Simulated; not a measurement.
## HfO2 (P2_1/c): the host for defect calculations

Before any defect goes in: HfO2 (P2_1/c) at rest, and how it screens a charge.

Program: an electronic-structure code. Level of theory: plane-wave PAW DFT, r2SCAN; relaxation of the host's cell and atoms; PAW set soft_1, in the first sound run; inputs show where later runs differ. Results are calculated unless marked as measured.

## 1. Set-up

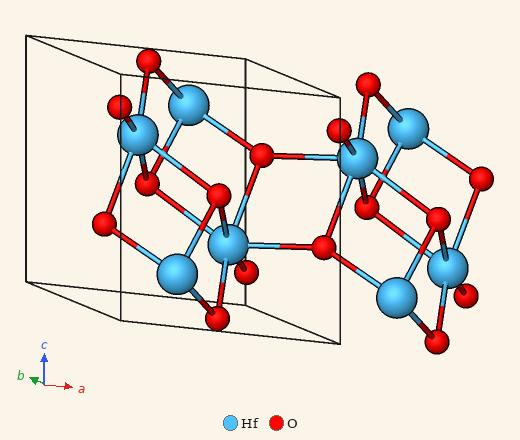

The starting structure, seen slightly off an axis (hafnium blue, oxygen red). 2×1×1 cells are drawn.

## 2. Host cell relaxation

Lattice and positions are set free, within the symmetry that the program keeps.

Contents of cell/input.yaml:

```yaml
crystal:
  lattice:
    - [5.094175, 0.0, 0.0]
    - [0.0, 5.1506447, 0.0]
    - [-0.876169, 0.0, 5.2029535]
  atoms:
    - { symbol: Hf, position: [0.27613578, 0.45806468, 0.70790733] }
    - { symbol: Hf, position: [0.72386422, 0.95806468, 0.79209267] }
    - { symbol: Hf, position: [0.72386422, 0.54193532, 0.29209267] }
    - { symbol: Hf, position: [0.27613578, 0.04193532, 0.20790733] }
    - { symbol: O, position: [0.44799782, 0.74252595, 0.97857799] }
    - { symbol: O, position: [0.55200218, 0.24252595, 0.52142201] }
    - { symbol: O, position: [0.55200218, 0.25747405, 0.02142201] }
    - { symbol: O, position: [0.44799782, 0.75747405, 0.47857799] }
    - { symbol: O, position: [0.06836078, 0.33075888, 0.34625278] }
    - { symbol: O, position: [0.93163922, 0.83075888, 0.15374722] }
    - { symbol: O, position: [0.93163922, 0.66924112, 0.65374722] }
    - { symbol: O, position: [0.06836078, 0.16924112, 0.84625278] }
basis:
  ecutwfc: 500
  xc_grid: 2
hamiltonian:
  xc: r2scan
  pseudopotentials: { kind: paw, paw: { folder: soft_1 } }
kpoints:
  mp_grid: { grid: [6, 6, 6] }
scf:
  occupations: { method: fixed }
  max_iter: 100
relax:
  f_tol: 0.005
  max_steps: 60
  cell: {}
output:
  forces: true
  stress: true
checkpoint:
  write: "../cell.run"
  compress: false
  write_wavefunctions: false
  write_every: 100000
```

Command:

```
$ dft run input.yaml --threads 32 --pin off --max-ram 56524MiB --backend cuda --events-out ev --progress --plain --runs-dir out --max-vram 78GiB
```

Numbers of over 12 decimals in the logs are rounded to 6 here.

Log:

```text
Engine: dft, aarch64-unknown-linux-gnu
[...]
Pseudopotential: Hf, paw, valence charge 26, recommended cutoff 500 eV (meta_gga), soft_1/Hf.paw
Pseudopotential: O, paw, valence charge 6, recommended cutoff 500 eV (meta_gga), soft_1/O.paw
Functional definition: r2SCAN
[...]
Crystal: 12 atoms, lattice volume = 136.517 Å³
Basis set: ecut = 500 eV, 3489 PW (Γ), exchange–correlation on 80×80×80 points (8 copies of the dense FFT grid, shifted against one another)
Bands: 92, of which v1, the nominal top of the filled ones, is band 76 counted from 1 (75 counted from 0)
[...]
Space group: P21/c (ITA 14), of the structure as read, at distance tolerance 5.1e-5 Å
k-points: 80 of 216
[...]
relax step   1: F+E_penalty+E_count = -67508.61004110 eV  Δ(F+E_penalty+E_count) = +0.000e0 eV  max|allowed force component| = 8.328e-2 eV/Å  Δτ_max = 0.0000 Å  P = +3.856 GPa  Ω = 136.517 Å³  (11 SCF [...]
[...]
Crystal: 12 atoms, lattice volume = 138.987 Å³
Basis set: ecut = 500 eV, 3559 PW (Γ), exchange–correlation on 80×80×80 points (8 copies of the dense FFT grid, shifted against one another)
[...]
SCF iter   2: F=—  HF=-67508.632795 eV  |F-HF|=—  |Δ(HF+E_count)|=   3.07e-2  Δρ=1.44e-3  dr2=3.28e-3  dr2_τ=1.05e-4  ethr=5.69e-6  ⟨swp⟩=2.9  Hψ=12931  notcnv=0  defer=1120
[...]
SCF iter   7: F=-67508.631642 eV  HF=-67508.631642 eV  |F-HF|=3.00e-7  |Δ(HF+E_count)|=   8.98e-7  Δρ=2.46e-5  dr2=7.84e-7  dr2_τ=1.10e-7  ethr=7.89e-10  ⟨swp⟩=4.0  Hψ=29455  notcnv=0
SCF 2 converged in 7 iterations: F = -67508.631642 eV  dr2 = 7.84e-7
[...]
relax step   7: F+E_penalty+E_count = -67508.63475212 eV  Δ(F+E_penalty+E_count) = -1.167e-3 eV  max|allowed force component| = 1.858e-3 eV/Å  Δτ_max = 0.0000 Å  P = -0.010 GPa  Ω = 138.457 Å³  stress [...]
[...]
--- Relaxed structure (6 steps of the walk, 6 accepted, 1 SCFs on fresh bases) ---
[...]
```

It took 7.6 s on 1 × NVIDIA GB200 with 32 threads of Arm Neoverse V2, shared host; peak memory 1.1 GiB.

The steps of the relaxation:

```tsv
step	energy less that of the first step (eV)	largest force component (eV/Å)	pressure (GPa)	volume (Å³)
1	0.0000	0.0833	3.86	136.52
2	-0.0216	0.0283	-0.76	138.99
3	-0.0230	0.0221	-0.06	138.56
4	-0.0232	0.0074	0.05	138.51
5	-0.0234	0.0062	0.03	138.50
6	-0.0235	0.0018	0.00	138.46
7	-0.0247	0.0019	-0.01	138.46
```

The log counts 1 steps on a newly chosen plane-wave basis, not all of them marked here; energy and pressure can jump at such steps.

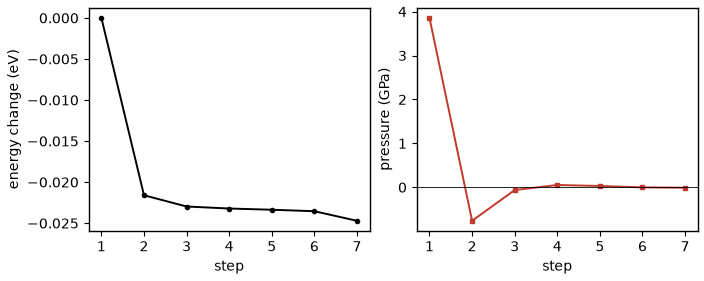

Energy and pressure along the relaxation.

```tsv
cell as run	before	after	change
a (Å)	5.094	5.115	+0.4 %
b (Å)	5.151	5.181	+0.6 %
c (Å)	5.276	5.297	+0.4 %
β (°)	99.56	99.46	-0.1 %
volume (Å³/atom)	11.38	11.54	+1.4 %
```

The atoms that moved most (Å, as changes of fractional coordinates times the final cell):

```tsv
atom	dx	dy	dz	length
O11	-0.010	-0.014	0.010	0.020
O9	0.010	0.014	-0.010	0.020
O12	0.010	-0.014	-0.010	0.020
O10	-0.010	0.014	0.010	0.020
```

Numbers from this step:

- pressure: -0.01023 GPa

The relaxation ends with a largest force component of 0.0019 eV/Å and a pressure of -0.01 GPa.

## 3. Dielectric tensors of the host

The response to a uniform electric field gives the electronic dielectric tensor.

This step: plane-wave PAW DFPT, PBEsol; dielectric tensors, Born charges and zone-centre modes of the host; PAW set soft_1.

Contents of eps/input.yaml:

```yaml
crystal:
  lattice:
    - [5.1147252449, 0.0, 0.0043909604]
    - [0.0, 5.1813143374, 0.0]
    - [-0.8752188019, 0.0, 5.2238375711]
  atoms:
    - { symbol: Hf, position: [0.2761773384, 0.4581728403, 0.7082614185] }
    - { symbol: Hf, position: [0.7238226616, 0.9581728403, 0.7917385815] }
    - { symbol: Hf, position: [0.7238226616, 0.5418271597, 0.2917385815] }
    - { symbol: Hf, position: [0.2761773384, 0.0418271597, 0.2082614185] }
    - { symbol: O, position: [0.4479969725, 0.7423715742, 0.9784219222] }
    - { symbol: O, position: [0.5520030275, 0.2423715742, 0.5215780778] }
    - { symbol: O, position: [0.5520030275, 0.2576284258, 0.0215780778] }
    - { symbol: O, position: [0.4479969725, 0.7576284258, 0.4784219222] }
    - { symbol: O, position: [0.0699426689, 0.3334753591, 0.3442632163] }
    - { symbol: O, position: [0.9300573311, 0.8334753591, 0.1557367837] }
    - { symbol: O, position: [0.9300573311, 0.6665246409, 0.6557367837] }
    - { symbol: O, position: [0.0699426689, 0.1665246409, 0.8442632163] }
basis:
  ecutwfc: 420
hamiltonian:
  xc: pbesol
  pseudopotentials: { kind: paw, paw: { folder: soft_1 }, xc_functional: pbe }
kpoints:
  mp_grid: { grid: [5, 5, 5] }
scf:
  occupations: { method: fixed }
  max_iter: 100
phonons:
  method: dfpt
  dielectric: true
  rigid_motions: translations
```

Log:

```text
[...]
Crystal: 12 atoms, lattice volume = 138.457 Å³
Basis set: ecut = 420 eV, 2703 PW (Γ), exchange–correlation on 72×72×72 points (8 copies of the dense FFT grid, shifted against one another)
Bands: 92, of which v1, the nominal top of the filled ones, is band 76 counted from 1 (75 counted from 0)
[...]
k-points: 63 of 125 (irreducible under 1 space group operation, time reversal used)
[...]
SCF iter   1: F=—  HF=-66907.247310 eV  |F-HF|=—  |Δ(HF+E_count)|=         —  Δρ=9.31e-2  dr2=9.73e0  ethr=3.10e-3  ⟨swp⟩=4.0  Hψ=16602  notcnv=0  defer=739
[...]
SCF iter   2: F=—  HF=-66905.007605 eV  |F-HF|=—  |Δ(HF+E_count)|=    2.24e0  Δρ=4.13e-2  dr2=2.20e0  ethr=3.10e-3  ⟨swp⟩=2.0  Hψ=11534  notcnv=0  defer=739
[...]
SCF iter  14: F=-66904.251193 eV  HF=-66904.251193 eV  |F-HF|=1.46e-11  |Δ(HF+E_count)|=  2.91e-11  Δρ=1.45e-7  dr2=2.06e-11  ethr=1.00e-12  ⟨swp⟩=14.7  Hψ=42076  notcnv=0
SCF 1 converged in 14 iterations: F = -66904.251193 eV  dr2 = 2.06e-11
[...]
SCF 1 converged in 5 iterations: F = -66903.964366 eV  dr2 = 8.75e-8
[...]
SCF converged after 14 iterations
[...]
```

Elapsed: 23 s, on 1 × NVIDIA GB200 with 32 threads; peak memory 4.2 GiB; 3.8 min of CPU time.

The column dr2 measures how far the density is from self-consistency, as an energy; F and HF (Harris–Foulkes) agree once it is small.

Electronic dielectric tensor:

```
5.04 0.00 0.14
0.00 5.06 0.00
0.14 0.00 4.74
```

Static dielectric tensor:

```
21.35  0.00  1.58
 0.00 19.46  0.00
 1.58  0.00 15.71
```

The principal values of the electronic dielectric tensor are 4.68, 5.06 and 5.09. The principal values of the static dielectric tensor are 15.30, 19.46 and 21.76.

## 4. Primitive cell on a dense mesh

A dense mesh gives the host's converged energy, against which the supercell's sampling is tested.

This step: plane-wave PAW DFT, r2SCAN; single point of the host's primitive cell on a dense mesh; PAW set soft_1.

dense/input.yaml, as its differences from eps/input.yaml of step 3:

```diff
@@ -19,14 +19,11 @@
 basis:
-  ecutwfc: 420
+  ecutwfc: 500
+  xc_grid: 2
 hamiltonian:
-  xc: pbesol
-  pseudopotentials: { kind: paw, paw: { folder: soft_1 }, xc_functional: pbe }
+  xc: r2scan
+  pseudopotentials: { kind: paw, paw: { folder: soft_1 } }
 kpoints:
-  mp_grid: { grid: [5, 5, 5] }
+  mp_grid: { grid: [6, 6, 6] }
 scf:
-  occupations: { method: fixed }
-  max_iter: 100
-phonons:
-  method: dfpt
-  dielectric: true
-  rigid_motions: translations
+  occupations: { method: fermi_dirac, width: 0.01 }
+  max_iter: 80
```

Log:

```text
[...]
Crystal: 12 atoms, lattice volume = 138.457 Å³
Basis set: ecut = 500 eV, 3535 PW (Γ), exchange–correlation on 80×80×80 points (8 copies of the dense FFT grid, shifted against one another)
Bands: 88, of which v1, the nominal top of the filled ones, is band 76 counted from 1 (75 counted from 0)
[...]
k-points: 80 of 216
[...]
SCF iter   2: F=—  HF=-67508.857997 eV  |F-HF|=—  |Δ(HF+E_count)|=   9.43e-1  Δρ=4.47e-2  dr2=2.39e0  dr2_τ=1.63e-1  ethr=3.10e-3  ⟨swp⟩=2.3  Hψ=14787  notcnv=0  defer=482
[...]
SCF iter  10: F=—  HF=-67508.634752 eV  |F-HF|=—  |Δ(HF+E_count)|=   2.31e-7  Δρ=1.08e-5  dr2=1.44e-7  dr2_τ=1.77e-8  ethr=3.95e-9  ⟨swp⟩=2.0  Hψ=11530  notcnv=0  defer=482
SCF iter  11: F=-67508.634752 eV  HF=-67508.634752 eV  |F-HF|=1.09e-9  |Δ(HF+E_count)|=   7.72e-8  Δρ=2.44e-6  dr2=7.72e-9  dr2_τ=2.63e-10  ethr=9.11e-11  ⟨swp⟩=3.0  Hψ=14066  notcnv=0
SCF 1 converged in 11 iterations: F = -67508.634752 eV  dr2 = 7.72e-9
[...]
SCF converged after 11 iterations
Free energy (F): -67508.634752 eV
[...]
Fermi energy:    14.892710 eV
[...]
```

Run time: 2.1 s. Hardware: 1 × NVIDIA GB200 with 32 threads; peak memory 1.1 GiB; 5.1 s of CPU time.

## 5. Self-consistent run

This step: plane-wave PAW DFT, r2SCAN; single point of the defect-free supercell, a test of its k-points; PAW set soft_1.

System of this step: HfO2 (P2_1/c). The cell holds 96 atoms: 32 Hf and 64 O. Cell: a = 10.229 Å, b = 10.363 Å, c = 10.593 Å, α = 90.0°, β = 99.5°, γ = 90.0°.

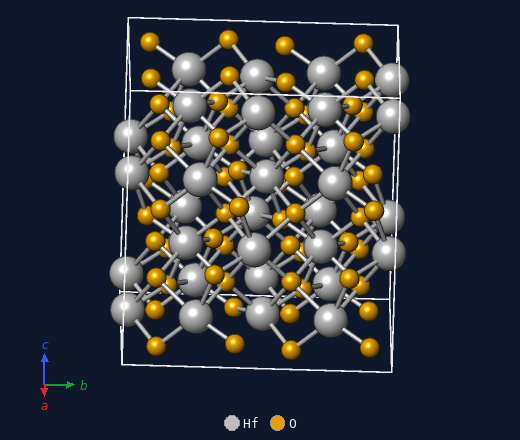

The cell of this step (hafnium light grey, oxygen orange).

Contents of pristine.sampling/input.yaml:

```yaml
crystal:
  lattice:
    - [10.2294504898, 0.0, 0.0087819208]
    - [0.0, 10.3626286749, 0.0]
    - [-1.7504376039, 0.0, 10.4476751421]
  atoms:
    - { symbol: Hf, position: [0.1380886692, 0.2290864202, 0.3541307092] }
    - { symbol: Hf, position: [0.3619113308, 0.4790864202, 0.3958692908] }
    - { symbol: Hf, position: [0.3619113308, 0.2709135798, 0.1458692908] }
    - { symbol: Hf, position: [0.1380886692, 0.0209135798, 0.1041307092] }
    - { symbol: O, position: [0.2239984862, 0.3711857871, 0.4892109611] }
    - { symbol: O, position: [0.2760015138, 0.1211857871, 0.2607890389] }
    - { symbol: O, position: [0.2760015138, 0.1288142129, 0.0107890389] }
    - { symbol: O, position: [0.2239984862, 0.3788142129, 0.2392109611] }
    - { symbol: O, position: [0.0349713344, 0.1667376796, 0.1721316082] }
    - { symbol: O, position: [0.4650286656, 0.4167376796, 0.0778683918] }
    - { symbol: O, position: [0.4650286656, 0.3332623204, 0.3278683918] }
    - { symbol: O, position: [0.0349713344, 0.0832623204, 0.4221316082] }
    - { symbol: Hf, position: [0.1380886692, 0.2290864202, 0.8541307092] }
    - { symbol: Hf, position: [0.3619113308, 0.4790864202, 0.8958692908] }
    - { symbol: Hf, position: [0.3619113308, 0.2709135798, 0.6458692908] }
    - { symbol: Hf, position: [0.1380886692, 0.0209135798, 0.6041307092] }
    - { symbol: O, position: [0.2239984862, 0.3711857871, 0.9892109611] }
    - { symbol: O, position: [0.2760015138, 0.1211857871, 0.7607890389] }
    - { symbol: O, position: [0.2760015138, 0.1288142129, 0.5107890389] }
    - { symbol: O, position: [0.2239984862, 0.3788142129, 0.7392109611] }
    - { symbol: O, position: [0.0349713344, 0.1667376796, 0.6721316081] }
    - { symbol: O, position: [0.4650286656, 0.4167376796, 0.5778683919] }
    - { symbol: O, position: [0.4650286656, 0.3332623204, 0.8278683919] }
    - { symbol: O, position: [0.0349713344, 0.0832623204, 0.9221316082] }
    - { symbol: Hf, position: [0.1380886692, 0.7290864202, 0.3541307092] }
    - { symbol: Hf, position: [0.3619113308, 0.9790864202, 0.3958692908] }
    - { symbol: Hf, position: [0.3619113308, 0.7709135798, 0.1458692908] }
    - { symbol: Hf, position: [0.1380886692, 0.5209135798, 0.1041307092] }
    - { symbol: O, position: [0.2239984862, 0.8711857871, 0.4892109611] }
    - { symbol: O, position: [0.2760015138, 0.6211857871, 0.2607890389] }
[... 60 atom lines left out ...]
    - { symbol: O, position: [0.7760015138, 0.6288142129, 0.5107890389] }
    - { symbol: O, position: [0.7239984862, 0.8788142129, 0.7392109611] }
    - { symbol: O, position: [0.5349713344, 0.6667376796, 0.6721316081] }
    - { symbol: O, position: [0.9650286656, 0.9167376796, 0.5778683919] }
    - { symbol: O, position: [0.9650286656, 0.8332623204, 0.8278683919] }
    - { symbol: O, position: [0.5349713344, 0.5832623204, 0.9221316082] }
basis:
  ecutwfc: 500
  xc_grid: 2
hamiltonian:
  xc: r2scan
  pseudopotentials: { kind: paw, paw: { folder: soft_1 } }
kpoints:
  mp_grid: { grid: [1, 1, 1], shift: [0.25, 0.25, 0.25] }
scf:
  occupations: { method: fermi_dirac, width: 0.01 }
  max_iter: 80
```

Log:

```text
[...]
Crystal: 96 atoms, lattice volume = 1107.655 Å³
Basis set: ecut = 500 eV, 28081 PW (Γ), exchange–correlation on 150×160×160 points (8 copies of the dense FFT grid, shifted against one another)
Bands: 704, of which v1, the nominal top of the filled ones, is band 608 counted from 1 (607 counted from 0)
[...]
k-points: 1
[...]
SCF iter   2: F=—  HF=-540070.864401 eV  |F-HF|=—  |Δ(HF+E_count)|=    7.55e0  Δρ=4.47e-2  dr2=1.91e1  dr2_τ=1.31e0  ethr=3.10e-3  ⟨swp⟩=3.0  Hψ=1431  notcnv=0  defer=88
[...]
SCF iter  10: F=—  HF=-540069.086994 eV  |F-HF|=—  |Δ(HF+E_count)|=   2.42e-6  Δρ=1.16e-5  dr2=1.26e-6  dr2_τ=1.90e-7  ethr=3.87e-9  ⟨swp⟩=2.0  Hψ=1222  notcnv=0  defer=88
SCF iter  11: F=-540069.086995 eV  HF=-540069.086995 eV  |F-HF|=3.78e-7  |Δ(HF+E_count)|=   6.38e-7  Δρ=4.08e-6  dr2=1.41e-7  dr2_τ=2.02e-8  ethr=8.22e-11  ⟨swp⟩=3.0  Hψ=1732  notcnv=0
SCF 1 converged in 11 iterations: F = -540069.086995 eV  dr2 = 1.41e-7
[...]
SCF converged after 11 iterations
Free energy (F): -540069.086995 eV
[...]
Fermi energy:    14.934947 eV
[...]
```

Run time: 2 s. Hardware: 1 × NVIDIA GB200 with 32 threads; peak memory 1.4 GiB.

Numbers from this step:

* energy over dense mesh: -9.35e-5 eV/atom

## 6. Defect free supercell relaxed from its symmetric sites

This cell, the one that will hold the defects, is built from the relaxed host. Its coarser k-points can move the atoms a little, so it is relaxed from the symmetric sites, as the reference for the test of stability.

This step: plane-wave PAW DFT, r2SCAN; relaxation of the defect-free supercell from its symmetric sites; PAW set soft_1.

pristine.symmetric/input.yaml, as its differences from pristine.sampling/input.yaml of step 5:

```diff
@@ -54 +54,12 @@
   max_iter: 80
+output:
+  forces: true
+relax:
+  f_tol: 0.01
+  max_steps: 60
+  escape_saddle: false
+checkpoint:
+  write: "../pristine.symmetric.run"
+  compress: false
+  write_wavefunctions: false
+  write_every: 100000
```

Log:

```text
[...]
Crystal: 96 atoms, lattice volume = 1107.655 Å³
Basis set: ecut = 500 eV, 28081 PW (Γ), exchange–correlation on 150×160×160 points (8 copies of the dense FFT grid, shifted against one another)
Bands: 730, of which v1, the nominal top of the filled ones, is band 608 counted from 1 (607 counted from 0)
[...]
k-points: 1
[...]
SCF 1 converged in 10 iterations: F = -540069.086994 eV  dr2 = 1.15e-6
[...]
relax step   1: F+E_penalty+E_count = -540069.08699442 eV  Δ(F+E_penalty+E_count) = +0.000e0 eV  max|allowed force component| = 5.399e-3 eV/Å  Δτ_max = 0.0000 Å  (10 SCF iters, dr2 threshold 2.50e-6 e [...]
[...]
SCF iter   1: F=—  HF=-540069.086994 eV  |F-HF|=—  |Δ(HF+E_count)|=         —  Δρ=1.11e-5  dr2=1.16e-6  dr2_τ=1.88e-7  ethr=9.54e-11  ⟨swp⟩=1.0  Hψ=1652  notcnv=0  defer=89
automatic band count: iteration 1 solves 705 bands in place of 730: the levels show a gap, and the empty bands left out lie too high to hold charge; the band table lists the bands solved (type scf.n_e [...]
[...]
SCF 2 converged in 4 iterations: F = -540069.086995 eV  dr2 = 1.49e-8
relax step   2: F+E_penalty+E_count = -540069.08699476 eV  Δ(F+E_penalty+E_count) = -3.418e-7 eV  max|allowed force component| = 5.368e-3 eV/Å  Δτ_max = 0.0000 Å  (4 SCF iters, accepted)
[...]
SCF 3 converged in 2 iterations: F = -540069.086995 eV  dr2 = 8.28e-9
SCF converged after 2 iterations
[...]
```

The job ended after 3 s (1 × NVIDIA GB200 with 32 threads; peak memory 1.3 GiB; 7.8 s of CPU time).

Hardly anything moved in the relaxation; the energy changed by under 0.2 meV an atom.

## 7. Defect free supercell relaxed from displaced atoms

This step: plane-wave PAW DFT, r2SCAN; relaxation of the defect-free supercell from random displacements, a test of the host's stability; PAW set soft_1.

pristine.rattled/input.yaml, as its differences from pristine.symmetric/input.yaml of step 6:

```diff
@@ -58,6 +58,6 @@
   f_tol: 0.01
-  max_steps: 60
-  escape_saddle: false
+  max_steps: 120
+  random_displacement: { amplitude: 0.08, seed: 5404 }
 checkpoint:
-  write: "../pristine.symmetric.run"
+  write: "../pristine.rattled.run"
   compress: false
```

Log:

```text
[...]
Crystal: 96 atoms, lattice volume = 1107.655 Å³
Basis set: ecut = 500 eV, 28081 PW (Γ), exchange–correlation on 150×160×160 points (8 copies of the dense FFT grid, shifted against one another)
Bands: 730, of which v1, the nominal top of the filled ones, is band 608 counted from 1 (607 counted from 0)
[...]
k-points: 1
[...]
SCF 1 converged in 11 iterations: F = -540062.709834 eV  dr2 = 9.64e-7
[...]
relax step   1: F+E_penalty+E_count = -540062.70983415 eV  Δ(F+E_penalty+E_count) = +0.000e0 eV  max|allowed force component| = 3.949e0 eV/Å  Δτ_max = 0.0000 Å  (11 SCF iters, dr2 threshold 2.50e-6 eV [...]
[...]
SCF 2 converged in 8 iterations: F = -540067.181721 eV  dr2 = 2.03e-5
[...]
relax step   6: F+E_penalty+E_count = -540069.08705125 eV  Δ(F+E_penalty+E_count) = -2.387e-8 eV  max|allowed force component| = 3.443e-3 eV/Å  Δτ_max = 0.0000 Å  (2 SCF iters, accepted)
[...]
SCF 7 converged in 2 iterations: F = -540069.087051 eV  dr2 = 1.28e-8
SCF converged after 2 iterations
[...]
```

The job ended after 6.8 s (1 × NVIDIA GB200 with 32 threads; peak memory 1.4 GiB; 19 s of CPU time).

Step by step:

```tsv
step	energy less that of the first step (eV)	largest force component (eV/Å)
1	0.0000	3.9492
2	-4.4719	1.8832
3	-6.3740	0.0491
4	-6.3740	0.0489
5	-6.3772	0.0034
6	-6.3772	0.0034
```

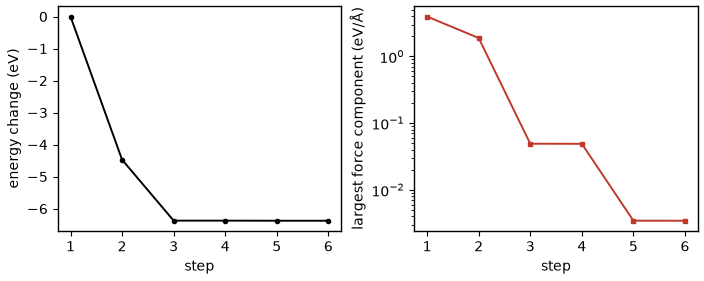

Energy and largest force along the relaxation.

The relaxation ends 66 meV an atom lower than the displaced start, with a largest force component of 0.0034 eV/Å.

## 8. Summary of results

- primitive cell vectors, lengths: 5.115, 5.181, 5.297 Å
- electronic dielectric constant: principal values (4.68, 5.06, 5.09)
- static dielectric constant: principal values (15.30, 19.46, 21.76)
- gap on the k-mesh of the response run (PBEsol): 4.04 eV
- supercell relaxed in its symmetry less the displaced and relaxed one: 0.000 eV
- energy an atom at one point at (¼, ¼, ¼) less that on the dense mesh: 0.000 eV

Step 7: The energy fell by 6.377 eV from the randomly displaced start; the atoms end within 0.005 Å of the sites as typed, once the mean shift is taken out. The displaced cell ends within 0.01 eV of the symmetric one relaxed in its symmetry, so no lower structure shows in this supercell. The k-mesh can miss the band edges, so this gap is an upper bound at this level. All at zero temperature.

[Logs are printed without paths, hosts, clocks, repeated set-up lines and the standing remarks that a program may print on its own settings, such as how far it seeks lower states.]

[Hosts, paths, dates, database ids (printed as entryN), source tags and the programs' standing remarks are cut or masked in the printed files.]

[Runs of the host that timed out are not shown.]

[For some hosts the program warned that the k-mesh of the response run may be too coarse for force constants and the static dielectric constant; such warnings are not always shown.]
